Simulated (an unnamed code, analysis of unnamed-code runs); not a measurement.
# AlAs (F-43m):Al_i (+1), core-level shifts

Aim: core-level binding energies of the atoms next to Al_i in AlAs (F-43m), against far atoms. Model: a cell of 54 host atoms with 1 Al put in, relaxed beforehand.

Method: plane-wave PAW DFT, PBE; single point of a charged defect supercell with a full core hole on one atom; PAW set soft_1, in the unnamed code.

## 1. Set-up

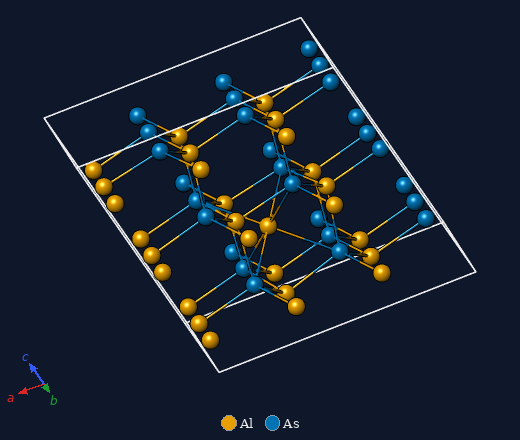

Start, viewed from a free direction; aluminium orange, arsenic blue. Bonds to atoms that aren't drawn are left out.

The cell holds 55 atoms: 28 Al and 27 As. Cell: a = 12.150 Å, b = 12.150 Å, c = 12.150 Å, α = 60.0°, β = 60.0°, γ = 60.0°. It derives from AlAs (space group F-43m). Nearest the centre at fractional (0.208, 0.208, 0.708): Al55 at 1.21 Å, As12 at 2.36 Å, As24 at 2.37 Å, As6 at 2.37 Å, Al29 at 2.50 Å, Al11 at 2.50 Å, Al23 at 2.51 Å, As28 at 3.68 Å. The cell carries charge +1.

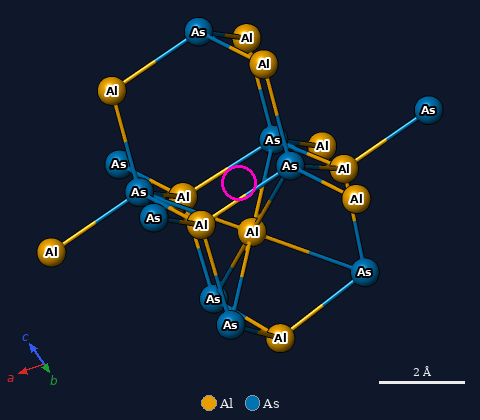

The atoms within 5 Å of the centre. A ring marks the centre wherever it is empty.

The cell's shortest repeat is 12.2 Å.

## 2. A core hole on one atom

The cell is charged (+1), so each hole is a run of its own, at one more unit of charge.

Contents of core.qp1.As_a/input.yaml:

```yaml
crystal:
  lattice:
    - [0.0, 8.59147359, 8.59147359]
    - [8.59147359, 0.0, 8.59147359]
    - [8.59147359, 8.59147359, 0.0]
  atoms:
    - { symbol: Al, position: [-0.0012714125, -0.00190587571, 0.00446043723] }
    - { symbol: As, position: [0.0825704193, 0.0819429887, 0.0861289702] }
    - { symbol: Al, position: [-0.00057003107, -0.00121414219, 0.33558683892] }
    - { symbol: As, position: [0.08258669513, 0.08191717815, 0.41878303449] }
    - { symbol: Al, position: [-0.00122362649, -0.00187776342, 0.66813783669] }
    - { symbol: As, position: [0.08357662983, 0.08293940823, 0.75151735215] }
    - { symbol: Al, position: [-0.00128297379, 0.33129853539, 0.00446615756] }
    - { symbol: As, position: [0.08198735687, 0.41607428021, 0.08577924583] }
    - { symbol: Al, position: [-0.00132112828, 0.33128925829, 0.33514059176] }
    - { symbol: As, position: [0.08337101762, 0.41455261112, 0.42011409132] }
    - { symbol: Al, position: [-0.01562536648, 0.33706762527, 0.67406853534] }
    - { symbol: As, position: [0.08355756811, 0.41455529404, 0.75152239219] }
    - { symbol: Al, position: [-0.00149467947, 0.66569748187, 0.00268108341] }
    - { symbol: As, position: [0.08198992589, 0.74873337642, 0.08578471534] }
    - { symbol: Al, position: [-0.00132564883, 0.66748003228, 0.33514591903] }
    - { symbol: As, position: [0.08258340439, 0.74930356123, 0.41878373953] }
    - { symbol: Al, position: [-0.00123521198, 0.66755645941, 0.6681393475] }
    - { symbol: As, position: [0.08203855945, 0.74875883392, 0.75302794038] }
    - { symbol: Al, position: [0.33192347829, -0.00190927821, 0.00447416088] }
    - { symbol: As, position: [0.41671580229, 0.08135104847, 0.0857774018] }
    - { symbol: Al, position: [0.33196643803, -0.00197013216, 0.335140358] }
    - { symbol: As, position: [0.41517700878, 0.08275769527, 0.42011909915] }
    - { symbol: Al, position: [0.33770671361, -0.0162168817, 0.67404636439] }
    - { symbol: As, position: [0.41519989687, 0.08292764483, 0.75152607031] }
    - { symbol: Al, position: [0.33126221126, 0.33063173911, 0.00409698409] }
    - { symbol: As, position: [0.41894681355, 0.41833842263, 0.07695624428] }
    - { symbol: Al, position: [0.33737933339, 0.33673790413, 0.32174573414] }
    - { symbol: As, position: [0.41516712959, 0.41453911724, 0.42012922679] }
    - { symbol: Al, position: [0.33768332205, 0.33704601736, 0.6740627878] }
    - { symbol: As, position: [0.41914920931, 0.41850300622, 0.75584323893] }
    - { symbol: Al, position: [0.33126598708, 0.66659469521, 0.004090144] }
    - { symbol: As, position: [0.4167120785, 0.74873419897, 0.085782247] }
    - { symbol: Al, position: [0.33196235786, 0.667450136, 0.33514540538] }
    - { symbol: As, position: [0.41668943152, 0.74868989207, 0.41851721025] }
    - { symbol: Al, position: [0.33130716478, 0.66673004004, 0.66780261229] }
    - { symbol: As, position: [0.41915327953, 0.73907798269, 0.75584062171] }
    - { symbol: Al, position: [0.66633979695, -0.00213037624, 0.00267795369] }
    - { symbol: As, position: [0.74936840071, 0.08136572808, 0.08577743054] }
    - { symbol: Al, position: [0.66809266707, -0.00195953158, 0.33513898582] }
    - { symbol: As, position: [0.74994672223, 0.08193749201, 0.41877016906] }
    - { symbol: Al, position: [0.66821252376, -0.00187436989, 0.6681242948] }
    - { symbol: As, position: [0.74941397677, 0.08138639262, 0.75302262294] }
    - { symbol: Al, position: [0.66720208487, 0.33064205724, 0.00409670609] }
    - { symbol: As, position: [0.74935958342, 0.41607206083, 0.08578380202] }
    - { symbol: Al, position: [0.66808389236, 0.33132069139, 0.33514472195] }
    - { symbol: As, position: [0.74934276658, 0.41603488761, 0.41851012699] }
    - { symbol: Al, position: [0.66737200057, 0.33065708185, 0.66779105743] }
    - { symbol: As, position: [0.73968168196, 0.41852896227, 0.7558397961] }
    - { symbol: Al, position: [0.66633907087, 0.66569572702, 0.00267632338] }
    - { symbol: As_a, position: [0.74936411617, 0.74872617266, 0.08576609915] }
    - { symbol: Al, position: [0.66632039437, 0.66566742119, 0.33492698028] }
    - { symbol: As, position: [0.74933619829, 0.74870139164, 0.41851007687] }
    - { symbol: Al, position: [0.66737912557, 0.66675422053, 0.66778970882] }
    - { symbol: As, position: [0.74940464514, 0.74876840906, 0.75302111102] }
    - { symbol: Al, position: [0.24906951651, 0.24850362534, 0.58649465103] }
total_charge: 2
basis:
  ecutwfc: 420
  xc_grid: 2
hamiltonian:
  xc: pbe
  pseudopotentials: { kind: paw, core_hole: { As_a: "2p" }, paw: { folder: soft_1 } }
kpoints:
  mp_grid: { grid: [1, 1, 1] }
magnetization:
  spin_polarized: true
  initial_magnetization: 0
  spin_locking: { lock_magnetization: hard }
scf:
  occupations: { method: fermi_dirac, width: 0.01 }
  max_iter: 100
output: {}
```

Run with:

```bash
> dft run input.yaml --threads 4 --pin off --max-ram 11304MiB --backend cpu --events-out ev --progress --plain --runs-dir out
```

Numbers of over 12 decimals in the logs are rounded to 6 here.

Log:

```text
[... repeated set-up lines and file paths are left out, and long positions are rounded to six places ...]
Warning: at least one further symmetry operation maps every atom of the structure, as the run holds it, onto an atom to within 2.98e-5 (fractional), and is not used: no operation is sought that the atoms, as the run holds them, miss by more than 2.00e-5, [...]
Engine: dft, aarch64-unknown-linux-gnu
Pseudopotentials: kind: paw
Pseudopotential: Al, paw, valence charge 3, recommended cutoff 420 eV (normal), soft_1/Al.paw
Pseudopotential: As, paw, valence charge 15, recommended cutoff 420 eV (normal), soft_1/As.paw
Pseudopotential: As_a, paw, valence charge 16, recommended cutoff 420 eV (normal), soft_1/As.paw, 2p core hole on 1 atom (core spin parallel to the valence's): core energy change +1776.310634 eV an atom, in the total energy; scattering error 0.004 eV; [...]
Several datasets of one element share the cell: As, As_a
Functional definition: PBE
  parameter kappa = 0.804
  parameter beta = 0.066725
  exchange = pbe_x(kappa = kappa, mu = beta*pi^2/3)
  correlation = pbe_c(beta = beta)
Crystal: 55 atoms, lattice volume = 1268.332 Å³
Basis set: ecut = 420 eV, 24933 PW (Γ), exchange–correlation on 180×180×180 points (8 copies of the dense FFT grid, shifted against one another)
Bands: 299, of which v1, the nominal top of the filled ones, is band 244 counted from 1 (243 counted from 0)
Symmetry: 1 space group operations
Space group: P1 (ITA 1), of the structure as read, at distance tolerance 1.1e-4 Å
k-points: 1
Non-local potential: Al, projectors of the file, l = 0: 2, l = 1: 2, l = 2: 1
Non-local potential: As, projectors of the file, l = 0: 2, l = 1: 2, l = 2: 3, l = 3: 1
Non-local potential: As_a, projectors of the file, l = 0: 2, l = 1: 2, l = 2: 3, l = 3: 1
PAW form: soft (Blöchl's): semilocal exchange-correlation on the pseudo side does not see the compensation charge
PAW one-centre angular grid: Al, 110 points (default); XC on 64 Gauss nodes
PAW one-centre angular grid: As, 590 points (default); XC on 64 Gauss nodes
PAW one-centre angular grid: As_a, 590 points (default); XC on its mesh's 2695 points in the sphere
Initial density: superposition of atomic densities (chi_scale 0.1, normalization cell, long waves kept (reshape's long-wave potential 0.05 eV rms))
Initial wavefunctions: pseudopotential atomic-orbital guess
Functional: x = pbe(κ = 0.804, μ = 0.219515), c = pbe(β = 0.066725)
SCF iter   1: F=—  HF=-144871.981836 eV  |F-HF|=—  |Δ(HF+E_count)|=         —  Δρ=2.04e-2 (↑2.04e-2 ↓2.04e-2)  dr2=3.27e1  dr2_m=1.17e-10  M=0.000 μB ∫|m|=0.000 μB  β_m=0.30  ethr=3.10e-3  ⟨swp⟩=6.0  Hψ=2246  notcnv=0  defer=24
preconditioner: auto → Resta (q_TF=auto, 2.327 Å⁻¹)  ε∞=4.5  [insulator: Δε(μ)=1.634 eV  Ē_g=8.272 eV  σ=0.010 eV  W_gap=1.00  n_scr=282 (ndim 8)  ℏωp=15.4 eV  f_vac=0.000  D(μ)=0.00/eV (n_scr^D=0)  ε∞_Penn≈4.5]
spin=Collinear: Resta preconditioning applied to the charge; magnetization (m = ρ↑ − ρ↓) channel mixes plain (no charge-response kernel on spin).
SCF iter   2: F=—  HF=-144867.859576 eV  |F-HF|=—  |Δ(HF+E_count)|=    4.12e0  Δρ=1.52e-2 (↑1.52e-2 ↓1.52e-2)  dr2=1.70e1  dr2_m=1.10e-4  M=0.000 μB ∫|m|=0.024 μB  β_m=0.65  ethr=3.10e-3  ⟨swp⟩=2.0  Hψ=696  notcnv=0  defer=102
SCF iter   3: F=—  HF=-144863.860630 eV  |F-HF|=—  |Δ(HF+E_count)|=    4.00e0  Δρ=2.71e-3 (↑2.70e-3 ↓2.71e-3)  dr2=4.90e-1  dr2_m=1.45e-4  M=0.000 μB ∫|m|=0.027 μB  β_m=0.63  ethr=3.10e-3  ⟨swp⟩=3.0  Hψ=1414  notcnv=0  defer=102
SCF iter   4: F=—  HF=-144863.825227 eV  |F-HF|=—  |Δ(HF+E_count)|=   3.54e-2  Δρ=1.28e-3 (↑1.28e-3 ↓1.28e-3)  dr2=1.03e-1  dr2_m=4.35e-5  M=0.000 μB ∫|m|=0.027 μB  β_m=0.79  ethr=1.00e-4  ⟨swp⟩=4.0  Hψ=996  notcnv=0  defer=102
SCF iter   5: F=—  HF=-144863.903699 eV  |F-HF|=—  |Δ(HF+E_count)|=   7.85e-2  Δρ=3.21e-4 (↑3.21e-4 ↓3.21e-4)  dr2=9.13e-3  dr2_m=4.99e-6  M=0.000 μB ∫|m|=0.026 μB  β_m=0.84  ethr=2.10e-5  ⟨swp⟩=3.0  Hψ=727  notcnv=0  defer=102
SCF iter   6: F=—  HF=-144863.916492 eV  |F-HF|=—  |Δ(HF+E_count)|=   1.28e-2  Δρ=1.21e-4 (↑1.21e-4 ↓1.21e-4)  dr2=1.01e-3  dr2_m=4.67e-7  M=0.000 μB ∫|m|=0.026 μB  β_m=0.92  ethr=1.87e-6  ⟨swp⟩=2.0  Hψ=857  notcnv=0  defer=102
SCF iter   7: F=—  HF=-144863.918654 eV  |F-HF|=—  |Δ(HF+E_count)|=   2.16e-3  Δρ=2.37e-5 (↑2.31e-5 ↓2.37e-5)  dr2=7.48e-5  dr2_m=2.89e-8  M=0.000 μB ∫|m|=0.026 μB  β_m=0.86  ethr=2.07e-7  ⟨swp⟩=2.0  Hψ=992  notcnv=0  defer=102
SCF iter   8: F=—  HF=-144863.918985 eV  |F-HF|=—  |Δ(HF+E_count)|=   3.31e-4  Δρ=8.14e-6 (↑8.14e-6 ↓7.95e-6)  dr2=3.45e-6  dr2_m=3.29e-9  M=0.000 μB ∫|m|=0.026 μB  β_m=0.85  ethr=1.53e-8  ⟨swp⟩=2.0  Hψ=1086  notcnv=0  defer=102
SCF iter   9: F=—  HF=-144863.918989 eV  |F-HF|=—  |Δ(HF+E_count)|=   4.32e-6  Δρ=3.05e-6 (↑3.03e-6 ↓3.05e-6)  dr2=7.54e-7  dr2_m=2.39e-10  M=0.000 μB ∫|m|=0.026 μB  β_m=0.79  ethr=7.07e-10  ⟨swp⟩=2.0  Hψ=984  notcnv=0  defer=102
SCF iter  10: F=—  HF=-144863.918990 eV  |F-HF|=—  |Δ(HF+E_count)|=   7.98e-7  Δρ=1.19e-6 (↑1.19e-6 ↓1.18e-6)  dr2=1.28e-7  dr2_m=3.19e-12  M=0.000 μB ∫|m|=0.026 μB  β_m=0.90  ethr=1.55e-10  ⟨swp⟩=2.0  Hψ=984  notcnv=0  defer=102
SCF iter  11: F=-144863.918990 eV  HF=-144863.918990 eV  |F-HF|=1.28e-8  |Δ(HF+E_count)|=   2.64e-7  Δρ=4.53e-7 (↑4.51e-7 ↓4.53e-7)  dr2=2.04e-8  dr2_m=1.66e-13  M=0.000 μB ∫|m|=0.026 μB  ethr=2.05e-11  ⟨swp⟩=3.0  Hψ=1582  notcnv=0
SCF 1 converged in 11 iterations: F = -144863.918990 eV  dr2 = 2.04e-8
  greatest PAW one-centre occupation: 1.000 electrons in one spin orbital (limit 2), on the As atom at site 49 (counted from 0), in its partial waves of l = 2
SCF converged after 11 iterations
Stability checked in part: among states of this total moment the steps that led to this state did not find it unstable. No probe was made; neither looks for a lower state of another moment (fixed_total_moment; see scf.lower_state_search)
Magnetization: 0.0000 μB (244.0000 up, 244.0000 down)
Absolute magnetization: 0.0442 μB (∫|ρ↑−ρ↓|, with the PAW one-centre terms)
Spin contamination: 0.0002 ħ² per cell (⟨S²⟩ above its minimum at these occupations)
Per-site moments (μB) at R_I (Å): [(1.3464149832943992e-6, 1.020457), (7.504624880247993e-7, 1.020432), (1.325597778263183e-7, 1.020841), [... 52 left out ...]
Free energy (F): -144863.918990 eV
Harris-Foulkes:  -144863.918990 eV  (|F-HF|=1.28e-8)
Internal energy: -144863.918990 eV  (E = F + TS)
E sigma→0 (E₀):  -144863.918990 eV
Fermi energy:    6.847368 (↑ 6.845852, ↓ 6.849557) eV
--- Per-component energies (eV) ---
  E_band       = -7483.017251
  E_kinetic    = 3288.793684
  E_local      = -65265.870389  (includes V_loc(G=0)·N_el)
  E_nonlocal   = -10624.923467
  E_hartree    = 35428.792508
  E_xc         = -2952.609652
  E_vxc        = -2805.270236  (∫ρ·V_xc dr)
  E_paw        = -67307.592637  (= ΣΔE_a)
  E_vpaw       = -2933.337178  (= ΣTr[D̂ρ^β])
  E_aug_tail   = -0.000119  (compensation charges beyond the density's cutoff)
  E_ewald      = -39206.819552
  E_core_change = 1776.310634  (= ΣΔE_core)
  E_smearing   = -0.000000  (= −TS)
  E_closure    = -0.000000  (closes the sum)
  E_deformation_potential = 24.891765  (in the stress; not in F)
  Σ components = -144863.918990   (vs F -144863.918990, Δ=0.00e0)
```

Elapsed: 23 s, on 4 threads of Arm Neoverse V2, shared host; peak memory 2.4 GiB; 89 s of CPU time.

Reading the cycles: dr2 is the Hartree energy of the density residual (eV), the measure of convergence; HF is the Harris–Foulkes estimate of the energy, which meets the free energy F at convergence.

## 3. The other atoms

The same input with the label on another atom. Differences of total energies between atoms of one element are shifts of the binding energy; the hole's own image term cancels, but its interaction with the images of the charged defect depends on where it sits, and is left in.

```tsv
atom	shell	distance (Å)	shift from the farthest atom (eV)	time
Al55	2p	1.21	-0.39	22 s
Al29	2p	2.50	+0.06	20 s
Al51	2p	7.93	+0.00	23 s
As12	2p	2.36	+0.17	24 s
As28	2p	3.69	+0.17	23 s
As2	2p	3.75	+0.03	22 s
As50	2p	7.95	+0.00	23 s
```

## 4. Results

```
shift of Al 2p on Al55, 1.2 Å from the centre : -0.39 eV
shift of As 2p on As12, 2.4 Å from the centre : +0.17 eV
shift of As 2p on As28, 3.7 Å from the centre : +0.17 eV
shift of Al 2p on Al29, 2.5 Å from the centre : +0.06 eV
```

The largest shift is -0.39 eV, on Al55: the images of the charged defect can move it by tenths of an eV, so its size isn't settled. Total-energy differences hold the final-state screening. The far atom is only some ångströms off, so it stands for the bulk roughly; holes see their images. Limits: sampling at the zone centre alone can move energies of charged and open-shell states by tenths of an eV or more in cells of this size; PBE makes the gap too small and tends to spread out bound carriers.

[Logs are printed without paths, hosts, clocks, repeated set-up lines and the standing remarks that a program may print on its own settings, such as how far it seeks lower states.]

[Hosts, paths, dates, database ids (printed as entryN), source tags and the programs' standing remarks are cut or masked in the printed files.]

[For some hosts the program warned that the k-mesh of the response run may be too coarse for force constants and the static dielectric constant; such warnings are not shown here.]
